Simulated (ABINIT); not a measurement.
## Elastic calculation of BiO (part 1 of 3)

The run: elastic calculation of BiO (2 atoms in the cell). Method and program: Kohn-Sham DFT of a periodic cell, PBE, PseudoDojo NC SR PBE v0.4.1 standard, no spin polarisation (ABINIT 10.8.3).

The structure derives from a Materials Project entry.

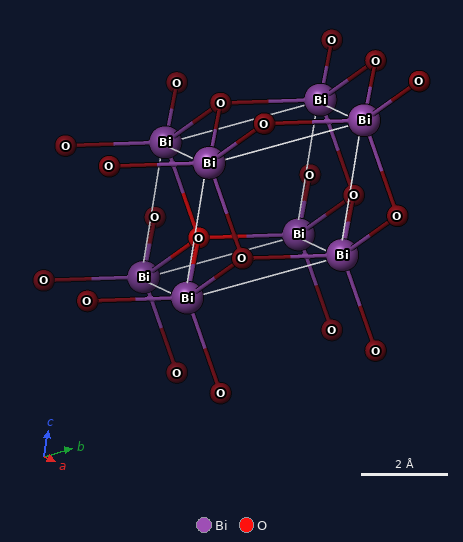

Figure 1. The structure as given in the input (ball-and-stick view of the cell of the calculation, seen slightly off an axis; neighbours outside the cell are drawn fainter). An atom can appear more than once, as a periodic image. Near neighbours in the periodic cell (some may lie outside the picture): Bi has 4 O at 2.42 Å; O has 4 Bi at 2.42 Å.

**Input file**
```
ndtset 2

pp_dirpath "./"
pseudos "Bi.upf, O.upf"

acell 7.4759551727 7.4759551727 7.4759551756
rprim
     0.5000479427     0.2887028148     0.8164574329
    -0.5000479427     0.2887028148     0.8164574329
     0.0000000000    -0.5774056293     0.8164574326
ntypat 2
znucl 83 8
natom 2
typat 1 2
chkprim 0
chksymtnons 0
tolsym 1.0e-6
xred
   0.0124853100   0.0124853100   0.0124853100
   0.2625146900   0.2625146900   0.2625146900

ecut 42.0
ecutsm 0.5

ngkpt 6 6 6
nshiftk 1
shiftk 0.0 0.0 0.0

ixc 11

nband 19
occopt 3
tsmear 0.05 eV

nstep 80

prteig 0
prtebands 0
prtwf 0
prtden 0
prtpot 0

kptopt1 1
tolvrs1 1.0e-15
prtwf1 1
tolwfr1 1.0e-14
nbdbuf1 4
nline1 6

rfphon2 1
rfstrs2 3
rfatpol2 1 2
rfdir2 1 1 1
getwfk2 1
kptopt2 2
nqpt2 1
qpt2 0.0 0.0 0.0
tolvrs2 1.0e-8
```

**File mrgddb.in**
```
merged_DDB
BiO
2
runo_DS1_DDB
runo_DS2_DDB
```

**File anaddb.abi**
```
ddb_filepath "merged_DDB"
output_file "anaddb.abo"
outdata_prefix "ana"
asr 1
chneut 0
dipdip 0
dieflag 0
enunit 0
elaflag 5
instrflag 1
eivec 1
nph1l 1
qph1l 0.0 0.0 0.0 1.0
```

Run on 4 threads of Arm Neoverse V2, 24 GiB of memory available, shared host.

Launched with:
```bash
mpirun --bind-to none -np 4 abinit run.abi > log 2>&1
mrgddb < mrgddb.in > mrgddb.log 2>&1
anaddb anaddb.abi > anaddb.log 2>&1
```

**Log**
```
.Version 10.8.3 of ABINIT
 DATASET    1 : space group R3 m (#160); Bravais hR (rhombohedral)
================================================================================
 Values of the parameters that define the memory need for DATASET  1.
     intxc =       0    ionmov =       0      iscf =       7    lmnmax =       6
     lnmax =       6     mgfft =      45  mpssoang =       3    mqgrid =    3001
     natom =       2  nloc_mem =       1    nspden =       1   nspinor =       1
    nsppol =       1      nsym =       6    n1xccc =    2501    ntypat =       2
    occopt =       3   xclevel =       2
       mpw =        3856          nfft =       91125          nkpt =          32
================================================================================
================================================================================

 DATASET    2 : space group R3 m (#160); Bravais hR (rhombohedral)
================================================================================
 Values of the parameters that define the memory need for DATASET  2 (RF).
     intxc =       0      iscf =       7    lmnmax =       6     lnmax =       6
     mgfft =      45  mpssoang =       3    mqgrid =    3001     natom =       2
  nloc_mem =       1    nspden =       1   nspinor =       1    nsppol =       1
      nsym =       6    n1xccc =    2501    ntypat =       2    occopt =       3
   xclevel =       2
      nfft =       91125          nkpt =         112
================================================================================
================================================================================

--------------------------------------------------------------------------------
------------- Echo of variables that govern the present computation ------------
--------------------------------------------------------------------------------
 -outvars: echo values of preprocessed input variables --------
            acell      7.4759551727E+00  7.4759551727E+00  7.4759551756E+00 Bohr
              amu      2.08980370E+02  1.59994000E+01
          chkprim           0
      chksymtnons           0
             ecut      4.20000000E+01 Hartree
           ecutsm      5.00000000E-01 Hartree
           getwfk1          0
           getwfk2          1
                       outvar_i_n : Printing only first  50 k-points.
              ixc          11
           jdtset        1    2
                       outvar_i_n : Printing only first  50 k-points.
           kptopt1          1
           kptopt2          2
         kptrlatt        6    0    0      0    6    0      0    0    6
          kptrlen      4.48557310E+01
            natom           2
            nband1         19
            nband2         19
           nbdbuf1          4
           nbdbuf2          2
           ndtset           2
            ngfft          45      45      45
             nkpt1         32
             nkpt2        112
            nline1          6
            nline2          4
             nqpt1          0
             nqpt2          1
            nstep          80
             nsym           6
           ntypat           2
                       prtocc : prtvol=0, do not print more k-points.
           occopt           3
        optdriver1          0
        optdriver2          1
           prtden           0
        prtebands           0
           prteig           0
            prtwf1          1
            prtwf2          0
           rfphon1          0
           rfphon2          1
           rfstrs1          0
           rfstrs2          3
            rprim      5.0004794270E-01  2.8870281480E-01  8.1645743290E-01
                      -5.0004794270E-01  2.8870281480E-01  8.1645743290E-01
                       0.0000000000E+00 -5.7740562930E-01  8.1645743260E-01
          spgroup         160
           tolsym      1.00000000E-06
           tolvrs1     1.00000000E-15
           tolvrs2     1.00000000E-08
           tolwfr1     1.00000000E-14
           tolwfr2     0.00000000E+00
           tsmear      1.83746611E-03 Hartree
            typat      1  2
                       outvars : Printing only first  50 k-points.
           xangst     -9.6853748130E-19  3.7547919618E-12  1.2098233245E-01
                      -1.9347228707E-18  7.8947957755E-11  2.5437605873E+00
            xcart     -1.8302705823E-18  7.0955284675E-12  2.2862347440E-01
                      -3.6560963552E-18  1.4919001836E-10  4.8070108399E+00
             xred      1.2485310000E-02  1.2485310000E-02  1.2485310000E-02
                       2.6251469000E-01  2.6251469000E-01  2.6251469000E-01
            znucl       83.00000    8.00000

================================================================================

 chkinp: Checking input parameters for consistency, jdtset=   1.

 chkinp: Checking input parameters for consistency, jdtset=   2.

================================================================================
== DATASET  1 ==================================================================

--- !DatasetInfo
iteration_state: {dtset: 1, }
dimensions: {natom: 2, nkpt: 32, mband: 19, nsppol: 1, nspinor: 1, nspden: 1, mpw: 3856, }
cutoff_energies: {ecut:  42.0, pawecutdg:  -1.0, }
electrons: {nelect:   2.10000000E+01, charge:   0.00000000E+00, occopt:   3.00000000E+00, tsmear:   1.83746611E-03, }
meta: {optdriver: 0, ionmov: 0, optcell: 0, iscf: 7, paral_kgb: 0, }
...

 Exchange-correlation functional for the present dataset will be:
  GGA: Perdew-Burke-Ernzerhof functional - ixc=11
  J.P.Perdew, K.Burke, M.Ernzerhof, PRL 77, 3865 (1996)

 Real(R)+Recip(G) space primitive vectors, cartesian coordinates (Bohr,Bohr^-1):
 R(1)=  3.7383360  2.1583293  6.1037992  G(1)=  0.1337493  0.0772202  0.0546108
 R(2)= -3.7383360  2.1583293  6.1037992  G(2)= -0.1337493  0.0772202  0.0546108
 R(3)=  0.0000000 -4.3166586  6.1037992  G(3)=  0.0000000 -0.1544404  0.0546108
 Unit cell volume ucvol=  2.9549322E+02 bohr^3
 Angles (23,13,12)=  6.00063439E+01  6.00063439E+01  6.00063438E+01 degrees

 getcut: wavevector=  0.0000  0.0000  0.0000  ngfft=  45  45  45
         ecut(hartree)=     42.000   => boxcut(ratio)=   2.01742

--- Pseudopotential description ------------------------------------------------
- pspini: atom type   1  psp file is ./Bi.upf
  83.00000  15.00000  171031                  znucl, zion, pspdat
12 -101130 2 -1 1490                          pspcod,pspxc,lmax,lloc,mmax
     nproj     2     2     2

- pspini: atom type   2  psp file is ./O.upf
   8.00000   6.00000  171031                  znucl, zion, pspdat
12 -101130 2 -1 936                           pspcod,pspxc,lmax,lloc,mmax
     nproj     2     2     1

   1.03415772E+03                                ecore*ucvol(ha*bohr**3)
--------------------------------------------------------------------------------

================================================================================

--- !BeginCycle
iteration_state: {dtset: 1, }
solver: {iscf: 7, nstep: 80, nline: 6, wfoptalg: 0, }
tolerances: {tolwfr: 1.00E-14, tolvrs: 1.00E-15, }
...

     iter   Etot(hartree)      deltaE(h)  residm     vres2
 ETOT  1  -98.306289212583    -9.831E+01 3.077E-02 1.425E+03
 ETOT  2  -97.591079703026     7.152E-01 2.089E-05 5.180E+03
 ETOT  3  -98.531361177338    -9.403E-01 1.213E-02 8.164E+01
 ETOT  4  -98.544942854568    -1.358E-02 1.332E-04 5.443E-01
 ETOT  5  -98.544969756211    -2.690E-05 2.274E-06 1.583E-01
 ETOT  6  -98.544983260502    -1.350E-05 3.188E-07 6.856E-03
 ETOT  7  -98.544983727127    -4.666E-07 5.455E-08 1.255E-03
 ETOT  8  -98.544983833633    -1.065E-07 3.071E-09 6.377E-05
 ETOT  9  -98.544983843957    -1.032E-08 1.612E-10 1.562E-05
 ETOT 10  -98.544983845271    -1.315E-09 3.843E-11 2.166E-07
 ETOT 11  -98.544983845290    -1.884E-11 7.016E-13 1.534E-09
 ETOT 12  -98.544983845287     2.842E-12 9.845E-15 6.089E-11
 ETOT 13  -98.544983845291    -4.007E-12 9.288E-15 1.808E-12
 ETOT 14  -98.544983845290     1.378E-12 9.891E-15 1.146E-13
 ETOT 15  -98.544983845288     1.918E-12 9.804E-15 1.169E-14
 ETOT 16  -98.544983845289    -1.307E-12 9.800E-15 3.562E-16

 At SCF step   16  max residual=  9.80E-15 < tolwfr=  1.00E-14 AND vres2   =  3.56E-16 < tolvrs=  1.00E-15 =>converged.

 Cartesian components of stress tensor (hartree/bohr^3)
  sigma(1 1)=  2.29680155E-08  sigma(3 2)= -1.39047266E-13
  sigma(2 2)=  2.29311677E-08  sigma(3 1)=  0.00000000E+00
  sigma(3 3)=  1.98505783E-08  sigma(2 1)=  0.00000000E+00

--- !ResultsGS
iteration_state: {dtset: 1, }
comment   : Summary of ground state results
lattice_vectors:
- [  3.7383360,   2.1583293,   6.1037992, ]
- [ -3.7383360,   2.1583293,   6.1037992, ]
- [  0.0000000,  -4.3166586,   6.1037992, ]
lattice_lengths: [   7.47596,    7.47596,    7.47596, ]
lattice_angles: [ 60.006,  60.006,  60.006, ] # degrees, (23, 13, 12)
lattice_volume:   2.9549322E+02
convergence: {deltae: -1.307E-12, res2:  3.562E-16, residm:  9.800E-15, diffor: null, }
etotal    :  -9.85449838E+01
entropy   :   0.00000000E+00
fermie    :   1.99671941E-01
cartesian_stress_tensor: # hartree/bohr^3
- [  2.29680155E-08,   0.00000000E+00,   0.00000000E+00, ]
- [  0.00000000E+00,   2.29311677E-08,  -1.39047266E-13, ]
- [  0.00000000E+00,  -1.39047266E-13,   1.98505783E-08, ]
pressure_GPa:  -6.4481E-04
xred      :
- [  1.2485E-02,   1.2485E-02,   1.2485E-02, Bi]
- [  2.6251E-01,   2.6251E-01,   2.6251E-01,  O]
cartesian_forces: # hartree/bohr
- [ -6.74402669E-23,   2.46864692E-17,   1.27937138E-06, ]
- [  6.74402669E-23,  -2.46864692E-17,  -1.27937138E-06, ]
force_length_stats: {min:   1.27937138E-06, max:   1.27937138E-06, mean:   1.27937138E-06, }
...

 Integrated electronic density in atomic spheres:
 ------------------------------------------------
 Atom  Sphere_radius  Integrated_density
    1        2.00000         10.68223561
    2        2.00000          5.99511300
================================================================================

 ----iterations are completed or convergence reached----

 Mean square residual over all n,k,spin=   46.058E-16; max=  97.998E-16
 reduced coordinates (array xred) for    2 atoms
       0.012485310000      0.012485310000      0.012485310000
       0.262514690000      0.262514690000      0.262514690000
 rms dE/dt=  8.0463E-06; max dE/dt=  5.8695E-06; dE/dt below (all hartree)
    1      -0.000009748539     -0.000009748539     -0.000009748539
    2       0.000005869513      0.000005869513      0.000005869513

 cartesian coordinates (angstrom) at end:
    1     -0.00000000000000     0.00000000000375     0.12098233244860
    2     -0.00000000000000     0.00000000007895     2.54376058729979

 cartesian forces (hartree/bohr) at end:
    1     -0.00000000000000     0.00000000000000     0.00000127937138
    2      0.00000000000000    -0.00000000000000    -0.00000127937138
 frms,max,avg= 7.3864541E-07 1.2793714E-06   0.000E+00  0.000E+00  3.178E-07 h/b

 cartesian forces (eV/Angstrom) at end:
    1     -0.00000000000000     0.00000000000000     0.00006578792156
    2      0.00000000000000    -0.00000000000000    -0.00006578792156
 frms,max,avg= 3.7982674E-05 6.5787922E-05   0.000E+00  0.000E+00  1.634E-05 e/A
 length scales=  7.475955172700  7.475955172700  7.475955175600 bohr
              =  3.956105104441  3.956105104441  3.956105105976 angstroms
 Fermi (or HOMO) energy (hartree) =   0.19967   Average Vxc (hartree)=  -0.36555
 Eigenvalues (hartree) for nkpt=  32  k points:
 kpt#   1, nband= 19, wtk=  0.00463, kpt=  0.0000  0.0000  0.0000 (reduced coord)
  -0.67691   -0.67691   -0.67691   -0.67585   -0.67585   -0.52107   -0.18182    0.04186
   0.04186    0.04189    0.27701    0.27701    0.27704    0.39243    0.57100    0.57100
   0.57105    0.63815    0.63815
      occupation numbers for kpt#   1
   2.00000    2.00000    2.00000    2.00000    2.00000    2.00000    2.00000    2.00000
   2.00000    2.00000    0.00000    0.00000    0.00000    0.00000    0.00000    0.00000
   0.00000    0.00000    0.00000
 prteigrs : prtvol=0 or 1, do not print more k-points.

--- !EnergyTerms
iteration_state     : {dtset: 1, }
comment             : Components of total free energy in Hartree
kinetic             :  5.00597922361553E+01
hartree             :  2.21055695811273E+01
xc                  : -2.57803336208839E+01
Ewald energy        : -6.34155057810262E+01
psp_core            :  3.49976797537242E+00
local_psp           : -6.72299732282607E+01
non_local_psp       : -1.77839756508115E+01
internal            : -9.85446584883273E+01
'-kT*entropy'       : -3.25356962232736E-04
total_energy        : -9.85449838452895E+01
total_energy_eV     : -2.68154561801813E+03
band_energy         : -7.84536168695666E+00
...

 Cartesian components of stress tensor (hartree/bohr^3)
  sigma(1 1)=  2.29680155E-08  sigma(3 2)= -1.39047266E-13
  sigma(2 2)=  2.29311677E-08  sigma(3 1)=  0.00000000E+00
  sigma(3 3)=  1.98505783E-08  sigma(2 1)=  0.00000000E+00

-Cartesian components of stress tensor (GPa)         [Pressure= -6.4481E-04 GPa]
- sigma(1 1)=  6.75742345E-04  sigma(3 2)= -4.09091182E-09
- sigma(2 2)=  6.74658245E-04  sigma(3 1)=  0.00000000E+00
- sigma(3 3)=  5.84024178E-04  sigma(2 1)=  0.00000000E+00

================================================================================
== DATASET  2 ==================================================================

--- !DatasetInfo
iteration_state: {dtset: 2, }
dimensions: {natom: 2, nkpt: 112, mband: 19, nsppol: 1, nspinor: 1, nspden: 1, mpw: 3860, }
cutoff_energies: {ecut:  42.0, pawecutdg:  -1.0, }
electrons: {nelect:   2.10000000E+01, charge:   0.00000000E+00, occopt:   3.00000000E+00, tsmear:   1.83746611E-03, }
meta: {optdriver: 1, rfphon: 1, rfstrs: 3, }
...

 mkfilename : getwfk/=0, take file _WFK from output of DATASET   1.

 Exchange-correlation functional for the present dataset will be:
  GGA: Perdew-Burke-Ernzerhof functional - ixc=11
  J.P.Perdew, K.Burke, M.Ernzerhof, PRL 77, 3865 (1996)

 Real(R)+Recip(G) space primitive vectors, cartesian coordinates (Bohr,Bohr^-1):
 R(1)=  3.7383360  2.1583293  6.1037992  G(1)=  0.1337493  0.0772202  0.0546108
 R(2)= -3.7383360  2.1583293  6.1037992  G(2)= -0.1337493  0.0772202  0.0546108
 R(3)=  0.0000000 -4.3166586  6.1037992  G(3)=  0.0000000 -0.1544404  0.0546108
 Unit cell volume ucvol=  2.9549322E+02 bohr^3
 Angles (23,13,12)=  6.00063439E+01  6.00063439E+01  6.00063438E+01 degrees
 setup1 : take into account q-point for computing boxcut.

 getcut: wavevector=  0.0000  0.0000  0.0000  ngfft=  45  45  45
         ecut(hartree)=     42.000   => boxcut(ratio)=   2.01742
--------------------------------------------------------------------------------

 symkchk : k-point set has full space-group symmetry.

 ==>  initialize data related to q vector <==

 The list of irreducible perturbations for this q vector is:
    1)    idir= 1    ipert=   1
    2)    idir= 1    ipert=   2
    3)    idir= 1    ipert=   5
    4)    idir= 2    ipert=   5
    5)    idir= 3    ipert=   5
    6)    idir= 1    ipert=   6
    7)    idir= 2    ipert=   6
    8)    idir= 3    ipert=   6

================================================================================

 The perturbation idir=   2  ipert=   1 is
 symmetric of a previously calculated perturbation.
 So, its SCF calculation is not needed.

 The perturbation idir=   3  ipert=   1 is
 symmetric of a previously calculated perturbation.
 So, its SCF calculation is not needed.

 The perturbation idir=   2  ipert=   2 is
 symmetric of a previously calculated perturbation.
 So, its SCF calculation is not needed.

 The perturbation idir=   3  ipert=   2 is
 symmetric of a previously calculated perturbation.
 So, its SCF calculation is not needed.

--------------------------------------------------------------------------------
 Perturbation wavevector (in red.coord.)   0.000000  0.000000  0.000000
 Perturbation : displacement of atom   1   along direction   1
 Found     2 symmetries that leave the perturbation invariant.
 symkpt : the number of k-points, thanks to the symmetries,
 is reduced to    68 .

--------------------------------------------------------------------------------

--------------------------------------------------------------------------------

 dfpt_looppert : total number of electrons, from k and k+q
  fully or partially occupied states are    2.100000E+01 and    2.100000E+01.
 Initialisation of the first-order wave-functions :
  ireadwf=   0
```
